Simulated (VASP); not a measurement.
# Gap of SmClO, level by level, part 6 of 11

Aim: the band gap of SmClO at many levels of theory on one cell, with the cost of each. The start is a cell from a database of measured crystal structures.

VASP 6.6.1, plane waves and PAW; the level of theory is named at each step.

Still holding for the runs below: DFT+U on an f shell has many metastable occupations, and no search among them was made.

So far. Step 5 (Magnetic order: antiferromagnetic, q = (1/2, 1/2, 1/2)): The energy lies -0.1 meV an atom from the first pattern. The run ends antiferromagnetic with a largest moment of 4.92 μB, and the mesh shows a gap of 2.30 eV.

The database entry behind the starting cell differs from later determinations by our own check (rounded inner coordinates), so it need not match the best structure at ambient conditions.

### Step 6. Magnetic order: antiferromagnetic, q = (1/2, 1/2, 0)

Level of this step: PBEsol, DFT+U (Sm f 6 eV), spin-polarised from an antiferromagnetic start; plane waves and PAW (Sm, Cl, O) (VASP).

Next, a pattern with opposite moments, which needs a doubled cell; q is given in the reciprocal vectors of the primitive cell.

INCAR

```
SYSTEM = SmClO
PREC = Accurate
ENCUT = 520
EDIFF = 1E-06
NELM = 150
ISMEAR = -1
SIGMA = 0.05
LREAL = .FALSE.
ALGO = Normal
GGA = PS
NBANDS = 77
ISPIN = 2
MAGMOM = 5 -5 5 -5 0 0 0 0 0 0 0 0
LDAU = .TRUE.
LDAUTYPE = 2
LDAUL = 3 -1 -1
LDAUU = 6 0 0
LDAUJ = 0 0 0
LDAUPRINT = 1
LASPH = .TRUE.
LMAXMIX = 6
AMIX = 0.2
BMIX = 1E-04
AMIX_MAG = 0.8
BMIX_MAG = 1E-04
LORBIT = 11
LWAVE = .FALSE.
LCHARG = .FALSE.
KPAR = 8
ISIF = 2
```

POSCAR

```
SmClO
1.0
    7.9640000000      0.0000000000      0.0000000000
    3.9820000000      3.9820000000      0.0000000000
    0.0000000000      0.0000000000      6.7210000000
Sm Cl O
4 4 4
Direct
    0.7500000000      0.5000000000      0.1700000000
    0.2500000000      0.5000000000      0.1700000000
    0.2500000000      0.0000000000      0.8300000000
    0.7500000000      0.0000000000      0.8300000000
    0.7500000000      0.5000000000      0.6300000000
    0.2500000000      0.5000000000      0.6300000000
    0.2500000000      0.0000000000      0.3700000000
    0.7500000000      0.0000000000      0.3700000000
    0.0000000000      0.0000000000      0.0000000000
    0.5000000000      0.0000000000      0.0000000000
    0.0000000000      0.5000000000      0.0000000000
    0.5000000000      0.5000000000      0.0000000000
```

KPOINTS

```
Automatic mesh
0
Gamma
6 6 4
0 0 0
```

The projector-augmented-wave data sets are Sm, Cl and O (PBE family, release 64).

Launch:

```bash
$ mpirun -np 8 vasp_std
```

What it wrote:

```text
[... set-up lines as in an earlier step ...]
 entering main loop
       N       E                     dE             d eps       ncg     rms          rms(c)
DAV:   1     0.190884968376E+04    0.19088E+04   -0.31841E+04 21812   0.612E+03
DAV:   2     0.690567379133E+03   -0.12183E+04   -0.11029E+04 23590   0.140E+03
DAV:   3     0.150824635640E+03   -0.53974E+03   -0.45622E+03 20682   0.416E+02
DAV:   4    -0.307069136313E+02   -0.18153E+03   -0.16409E+03 24808   0.241E+02
DAV:   5    -0.720996355865E+02   -0.41393E+02   -0.39933E+02 29015   0.135E+02    0.431E+02
DAV:   6    -0.815061963644E+02   -0.94066E+01   -0.82902E+01 29533   0.973E+01    0.382E+02
DAV:   7    -0.894788611443E+02   -0.79727E+01   -0.35414E+01 29552   0.117E+02    0.257E+02
DAV:   8    -0.931918508355E+02   -0.37130E+01   -0.22905E+01 29568   0.591E+01    0.207E+02
DAV:   9    -0.931892070794E+02    0.26438E-02   -0.98093E+00 29568   0.272E+01    0.115E+02
DAV:  10    -0.939104955647E+02   -0.72129E+00   -0.28695E+00 29568   0.176E+01    0.749E+01
DAV:  11    -0.948447368491E+02   -0.93424E+00   -0.83489E-01 29568   0.346E+01    0.767E+01
DAV:  12    -0.956181735951E+02   -0.77344E+00   -0.11303E+00 29152   0.413E+01    0.304E+01
DAV:  13    -0.965745123929E+02   -0.95634E+00   -0.14653E+00 28576   0.309E+01    0.730E+01
DAV:  14    -0.967971751788E+02   -0.22266E+00   -0.16097E+00 29552   0.781E+00    0.183E+01
DAV:  15    -0.968742275525E+02   -0.77052E-01   -0.54699E-01 29568   0.646E+00    0.137E+01
DAV:  16    -0.968976308373E+02   -0.23403E-01   -0.15855E-01 29568   0.404E+00    0.114E+01
DAV:  17    -0.969170429001E+02   -0.19412E-01   -0.85111E-02 29568   0.465E+00    0.921E+00
DAV:  18    -0.969337433065E+02   -0.16700E-01   -0.43803E-02 29568   0.403E+00    0.110E+01
DAV:  19    -0.969438457253E+02   -0.10102E-01   -0.15408E-02 29536   0.404E+00    0.858E+00
DAV:  20    -0.969515273675E+02   -0.76816E-02   -0.23770E-02 29568   0.350E+00    0.290E+00
DAV:  21    -0.969558837724E+02   -0.43564E-02   -0.32663E-02 29488   0.864E-01    0.223E+00
DAV:  22    -0.969566768638E+02   -0.79309E-03   -0.11223E-02 29544   0.651E-01    0.255E+00
DAV:  23    -0.969561861732E+02    0.49069E-03   -0.28397E-03 29552   0.452E-01    0.325E+00
DAV:  24    -0.969571314311E+02   -0.94526E-03   -0.76432E-04 29472   0.451E-01    0.273E+00
DAV:  25    -0.969589456207E+02   -0.18142E-02   -0.31012E-04 29216   0.787E-01    0.235E+00
DAV:  26    -0.969637654311E+02   -0.48198E-02   -0.11320E-03 25360   0.247E+00    0.150E+00
DAV:  27    -0.969691436718E+02   -0.53782E-02   -0.27056E-03 25660   0.376E+00    0.878E-01
DAV:  28    -0.969704683495E+02   -0.13247E-02   -0.33215E-03 29408   0.101E+00    0.140E+00
DAV:  29    -0.969706108992E+02   -0.14255E-03   -0.22001E-03 29232   0.292E-01    0.123E+00
DAV:  30    -0.969706570503E+02   -0.46151E-04   -0.51345E-04 29496   0.157E-01    0.127E+00
[...]
DAV:  68    -0.969739470381E+02    0.78062E-04   -0.31797E-05 27016   0.616E-02    0.150E+00
DAV:  69    -0.969738760805E+02    0.70958E-04   -0.57268E-05 26448   0.151E-01    0.144E+00
DAV:  70    -0.969738497032E+02    0.26377E-04   -0.64342E-05 29550   0.859E-02    0.145E+00
DAV:  71    -0.969739134537E+02   -0.63750E-04   -0.20822E-05 23072   0.140E-01    0.156E+00
DAV:  72    -0.969739180471E+02   -0.45934E-05   -0.18907E-05 22056   0.274E-02    0.158E+00
DAV:  73    -0.969738577816E+02    0.60265E-04   -0.27620E-05 22592   0.611E-02    0.154E+00
DAV:  74    -0.969738513257E+02    0.64559E-05   -0.29595E-05 26456   0.172E-01    0.149E+00
DAV:  75    -0.969738298234E+02    0.21502E-04   -0.37733E-05 25936   0.669E-02    0.144E+00
DAV:  76    -0.969738221842E+02    0.76392E-05   -0.15736E-05 21024   0.411E-02    0.142E+00
DAV:  77    -0.969737724517E+02    0.49733E-04   -0.11425E-04 27944   0.141E-01    0.132E+00
DAV:  78    -0.969737724373E+02    0.14361E-07   -0.71080E-05 26864   0.371E-02    0.132E+00
DAV:  79    -0.969737733791E+02   -0.94185E-06   -0.84367E-06 20104   0.268E-02
   1 F= -.96973773E+02 E0= -.96973773E+02  d E =-.182749E-09  mag=     0.0000
```

It took 19 min on 8 MPI ranks of Intel Xeon 6975P-C (Granite Rapids), shared host; peak memory 10 GiB; 2.5 h of CPU time.

Parts of OUTCAR (step 6):

```text
   k-points           NKPTS =     48   k-points in BZ     NKDIM =     48   number of bands    NBANDS=     77

   ENCUT  =  520.0 eV  38.22 Ry    6.18 a.u.  14.81 10.47 12.50*2*pi/ulx,y,z

   NELECT =     116.0000    total number of electrons

atom =   1  type =  1  l = 3

 onsite density matrix

spin component  1

  0.9932  0.0000  0.0011  0.0000 -0.0000  0.0000  0.0000
  0.0000  0.9937  0.0000  0.0037  0.0000 -0.0000  0.0000
  0.0011  0.0000  0.9931 -0.0000  0.0001  0.0000  0.0000
  0.0000  0.0037 -0.0000  0.0250 -0.0000 -0.0000 -0.0000
 -0.0000  0.0000  0.0001 -0.0000  0.9931 -0.0000 -0.0011
  0.0000 -0.0000  0.0000 -0.0000 -0.0000  0.0381 -0.0000
  0.0000  0.0000  0.0000 -0.0000 -0.0011 -0.0000  0.9932

spin component  2

  0.0088 -0.0000  0.0013 -0.0000 -0.0000  0.0000 -0.0000
 -0.0000  0.0070 -0.0000  0.0001 -0.0000  0.0000  0.0000
  0.0013 -0.0000  0.0051 -0.0000 -0.0000 -0.0000  0.0000
 -0.0000  0.0001 -0.0000  0.0118 -0.0000 -0.0000  0.0000
 -0.0000 -0.0000 -0.0000 -0.0000  0.0051 -0.0000 -0.0013
  0.0000  0.0000 -0.0000 -0.0000 -0.0000  0.0197 -0.0000
 -0.0000  0.0000  0.0000  0.0000 -0.0013 -0.0000  0.0088

 occupancies and eigenvectors

  o =  0.0047  v =  0.0000  0.0000  0.0000  0.0000  0.0000  0.0000  0.0000  0.2047 -0.0000 -0.6768 -0.0000 -0.6768 -0.0000 -0.2047      0.0000  0.0000  0.0000  0.0000  0.0000  0.0000  0.0000  0.0000  0.0000  0.0000  0.0000  0.0000  0.0000  0.0000
  o =  0.0047  v =  0.0000  0.0000  0.0000  0.0000  0.0000  0.0000  0.0000 -0.2126 -0.0000  0.6744 -0.0000 -0.6744  0.0000 -0.2126      0.0000  0.0000  0.0000  0.0000  0.0000  0.0000  0.0000  0.0000  0.0000  0.0000  0.0000  0.0000  0.0000  0.0000
  o =  0.0070  v =  0.0000  0.0000  0.0000  0.0000  0.0000  0.0000  0.0000 -0.0000 -0.9999 -0.0000  0.0150  0.0000  0.0000 -0.0000      0.0000  0.0000  0.0000  0.0000  0.0000  0.0000  0.0000  0.0000  0.0000  0.0000  0.0000  0.0000  0.0000  0.0000
  o =  0.0092  v =  0.0000  0.0000  0.0000  0.0000  0.0000  0.0000  0.0000 -0.6744  0.0000 -0.2126  0.0000  0.2126  0.0000 -0.6744      0.0000  0.0000  0.0000  0.0000  0.0000  0.0000  0.0000  0.0000  0.0000  0.0000  0.0000  0.0000  0.0000  0.0000
  o =  0.0092  v =  0.0000  0.0000  0.0000  0.0000  0.0000  0.0000  0.0000  0.6768  0.0000  0.2047  0.0000  0.2047 -0.0000 -0.6768      0.0000  0.0000  0.0000  0.0000  0.0000  0.0000  0.0000  0.0000  0.0000  0.0000  0.0000  0.0000  0.0000  0.0000
  o =  0.0118  v =  0.0000  0.0000  0.0000  0.0000  0.0000  0.0000  0.0000  0.0000 -0.0150  0.0000 -0.9999 -0.0000 -0.0000 -0.0000      0.0000  0.0000  0.0000  0.0000  0.0000  0.0000  0.0000  0.0000  0.0000  0.0000  0.0000  0.0000  0.0000  0.0000
  o =  0.0197  v =  0.0000  0.0000  0.0000  0.0000  0.0000  0.0000  0.0000  0.0000  0.0000 -0.0000 -0.0000 -0.0000  1.0000 -0.0000      0.0000  0.0000  0.0000  0.0000  0.0000  0.0000  0.0000  0.0000  0.0000  0.0000  0.0000  0.0000  0.0000  0.0000
  o =  0.0250  v =  0.0000  0.0038  0.0000 -1.0000  0.0000 -0.0000 -0.0000  0.0000  0.0000  0.0000  0.0000  0.0000  0.0000  0.0000      0.0000  0.0000  0.0000  0.0000  0.0000  0.0000  0.0000  0.0000  0.0000  0.0000  0.0000  0.0000  0.0000  0.0000
  o =  0.0381  v = -0.0000  0.0000 -0.0000 -0.0000 -0.0000  1.0000  0.0000  0.0000  0.0000  0.0000  0.0000  0.0000  0.0000  0.0000      0.0000  0.0000  0.0000  0.0000  0.0000  0.0000  0.0000  0.0000  0.0000  0.0000  0.0000  0.0000  0.0000  0.0000
  o =  0.9919  v =  0.4741  0.0000 -0.5246  0.0000  0.5246 -0.0000  0.4741  0.0000  0.0000  0.0000  0.0000  0.0000  0.0000  0.0000      0.0000  0.0000  0.0000  0.0000  0.0000  0.0000  0.0000  0.0000  0.0000  0.0000  0.0000  0.0000  0.0000  0.0000
  o =  0.9921  v = -0.4993  0.0000  0.5007  0.0000  0.5007 -0.0000  0.4993  0.0000  0.0000  0.0000  0.0000  0.0000  0.0000  0.0000      0.0000  0.0000  0.0000  0.0000  0.0000  0.0000  0.0000  0.0000  0.0000  0.0000  0.0000  0.0000  0.0000  0.0000
[...]
o =  0.0197  v = -0.0000  0.0000  0.0000  0.0000  0.0000 -1.0000  0.0000  0.0000  0.0000  0.0000  0.0000  0.0000  0.0000  0.0000      0.0000  0.0000  0.0000  0.0000  0.0000  0.0000  0.0000  0.0000  0.0000  0.0000  0.0000  0.0000  0.0000  0.0000
  o =  0.0250  v =  0.0000  0.0000  0.0000  0.0000  0.0000  0.0000  0.0000 -0.0000  0.0038  0.0000 -1.0000  0.0000 -0.0000 -0.0000      0.0000  0.0000  0.0000  0.0000  0.0000  0.0000  0.0000  0.0000  0.0000  0.0000  0.0000  0.0000  0.0000  0.0000
  o =  0.0381  v =  0.0000  0.0000  0.0000  0.0000  0.0000  0.0000  0.0000  0.0000 -0.0000 -0.0000  0.0000 -0.0000 -1.0000  0.0000      0.0000  0.0000  0.0000  0.0000  0.0000  0.0000  0.0000  0.0000  0.0000  0.0000  0.0000  0.0000  0.0000  0.0000
  o =  0.9919  v =  0.0000  0.0000  0.0000  0.0000  0.0000  0.0000  0.0000  0.4741  0.0000 -0.5246  0.0000  0.5246 -0.0000  0.4741      0.0000  0.0000  0.0000  0.0000  0.0000  0.0000  0.0000  0.0000  0.0000  0.0000  0.0000  0.0000  0.0000  0.0000
  o =  0.9921  v =  0.0000  0.0000  0.0000  0.0000  0.0000  0.0000  0.0000 -0.4993 -0.0000  0.5007 -0.0000  0.5007 -0.0000  0.4993      0.0000  0.0000  0.0000  0.0000  0.0000  0.0000  0.0000  0.0000  0.0000  0.0000  0.0000  0.0000  0.0000  0.0000
  o =  0.9937  v =  0.0000  0.0000  0.0000  0.0000  0.0000  0.0000  0.0000  0.0000 -1.0000  0.0000 -0.0038  0.0000 -0.0000  0.0000      0.0000  0.0000  0.0000  0.0000  0.0000  0.0000  0.0000  0.0000  0.0000  0.0000  0.0000  0.0000  0.0000  0.0000
  o =  0.9943  v =  0.0000  0.0000  0.0000  0.0000  0.0000  0.0000  0.0000  0.5246  0.0000  0.4741  0.0000 -0.4741 -0.0000  0.5246      0.0000  0.0000  0.0000  0.0000  0.0000  0.0000  0.0000  0.0000  0.0000  0.0000  0.0000  0.0000  0.0000  0.0000
  o =  0.9943  v =  0.0000  0.0000  0.0000  0.0000  0.0000  0.0000  0.0000  0.5007  0.0000  0.4993  0.0000  0.4993  0.0000 -0.5007      0.0000  0.0000  0.0000  0.0000  0.0000  0.0000  0.0000  0.0000  0.0000  0.0000  0.0000  0.0000  0.0000  0.0000

 E-fermi :   3.3167

 spin component 1
 k-point     1 :       0.0000    0.0000    0.0000
  band No.  band energies     occupation
    ...
     54       1.6685      1.00000
     55       1.9459      1.00000
     56       1.9485      1.00000
     57       2.2353      1.00000
     58       2.2379      1.00000
     59       4.5536      0.00000
     60       4.5674      0.00000
     61       4.8962      0.00000
     62       4.9462      0.00000
     63       6.9867      0.00000
    ...

 k-point     2 :       0.1667    0.0000    0.0000
  band No.  band energies     occupation
    ...
     54       1.6325      1.00000
     55       1.8725      1.00000
     56       1.9431      1.00000
     57       1.9714      1.00000
     58       2.2187      1.00000
     59       4.5585      0.00000
     60       4.5850      0.00000
     61       4.9160      0.00000
     62       4.9460      0.00000
     63       7.0641      0.00000
    ...

  Total       -1.2880836     -1.2880836     -0.6406705      0.0961468      0.0000000      0.0000000
  in kB       -9.6825162     -9.6825162     -4.8159160      0.7227346      0.0000000      0.0000000
  external PRESSURE =      -8.0603161 kB  Pullay stress =       0.0000000 kB

 POSITION                                       TOTAL-FORCE (eV/Angst)
 -----------------------------------------------------------------------------------
      7.96400      1.99100      1.14257         0.000000     -0.000000      0.440384
      3.98200      1.99100      1.14257         0.000000     -0.000000      0.440384
      1.99100      0.00000      5.57843         0.000000     -0.000000     -0.440384
      5.97300      0.00000      5.57843         0.000000     -0.000000     -0.440384
      7.96400      1.99100      4.23423        -0.000000     -0.000000     -0.076345
      3.98200      1.99100      4.23423        -0.000000     -0.000000     -0.076345
      1.99100      0.00000      2.48677         0.000000     -0.000000      0.076345
      5.97300      0.00000      2.48677         0.000000     -0.000000      0.076345
      0.00000      0.00000      0.00000         0.000000      0.000000      0.000000
      3.98200      0.00000      0.00000        -0.000000      0.000000      0.000000
      1.99100      1.99100      0.00000        -0.000000     -0.000000     -0.000000
      5.97300      1.99100      0.00000         0.000000     -0.000000     -0.000000
 -----------------------------------------------------------------------------------
    total drift:                               -0.000000      0.000000     -0.000000

  FREE ENERGIE OF THE ION-ELECTRON SYSTEM (eV)
  ---------------------------------------------------
  free  energy   TOTEN  =       -96.9737733791 eV

  energy  without entropy=      -96.9737733790  energy(sigma->0) =      -96.97377338

[... 4 parts as in an earlier step ...]

[... 12 further parts left out ...]
```

Numbers from this step:

```
electronic steps               : 79
irreducible k points           : 48
free energy (TOTEN)            : -96.9738 eV
Fermi energy                   : 3.317 eV
pressure                       : -0.8060 GPa
conduction bottom at k         : 0, 0, 0.5
gap on the k-mesh              : 2.285 eV
least direct gap on the k-mesh : 2.316 eV
```

Force by atom:

```csv
atom,x (eV/Å),y (eV/Å),z (eV/Å),size
Sm1,0.000,0.000,0.440,0.440
Sm2,0.000,0.000,0.440,0.440
Sm3,0.000,0.000,-0.440,0.440
Sm4,0.000,0.000,-0.440,0.440
Cl5,0.000,0.000,-0.076,0.076
Cl6,0.000,0.000,-0.076,0.076
Cl7,0.000,0.000,0.076,0.076
Cl8,0.000,0.000,0.076,0.076
O9,0.000,0.000,0.000,0.000
O10,0.000,0.000,0.000,0.000
O11,0.000,0.000,0.000,0.000
O12,0.000,0.000,0.000,0.000
```

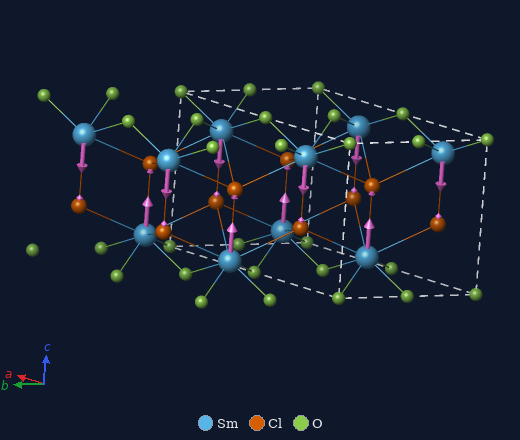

Force as arrows, the longest 0.440 eV/Å. Bonds to atoms that aren't drawn are left out. 1×2×1 cells are drawn. Some periodic images of atoms are drawn too.

The energy lies -0.1 meV an atom from the first pattern. The run ends antiferromagnetic with a largest moment of 4.92 μB, and the mesh shows a gap of 2.28 eV.

### Step 7. The orders side by side

This step: collinear orders at PBEsol, DFT+U (Sm f 6 eV); plane waves and PAW (VASP 6.6.1).

No new run; the numbers come from the runs before.

Patterns, by row:

```csv
start,atoms,energy less that of the first (meV/atom),largest site moment (μB),end state
ferromagnetic,6,0,4.92,ferromagnetic
antiferromagnetic within the cell,6,0.3,4.92,antiferromagnetic
"antiferromagnetic, q = (0, 0, 1/2)",12,0.2,4.92,antiferromagnetic
"antiferromagnetic, q = (1/2, 1/2, 1/2)",12,-0.1,4.92,antiferromagnetic
"antiferromagnetic, q = (1/2, 1/2, 0)",12,-0.1,4.92,antiferromagnetic
```

The session goes on in this state: ferromagnetic. It is not the lowest: another run lies 0.13 meV an atom lower. Differences this small don't decide the order on unrelaxed cells. The search used PBEsol + U; the runs below name their own level.

(Part 6 of 11 ends here.)

[Lines on the potential files, build, host, timing and source positions are cut from VASP's logs without a mark.]

[Logs are printed without paths, hosts, clocks, repeated set-up lines and the standing remarks that a program may print on its own settings, such as how far it seeks lower states.]

[Hosts, paths, dates, database ids (printed as entryN), source tags and the programs' standing remarks are cut or masked in the printed files.]

[A measured line is paired with the nearest computed mode of its activity, which favours agreement.]

[In band tables of VASP the shares of atoms and orbitals are scaled to a sum of 1 inside the atoms' spheres.]
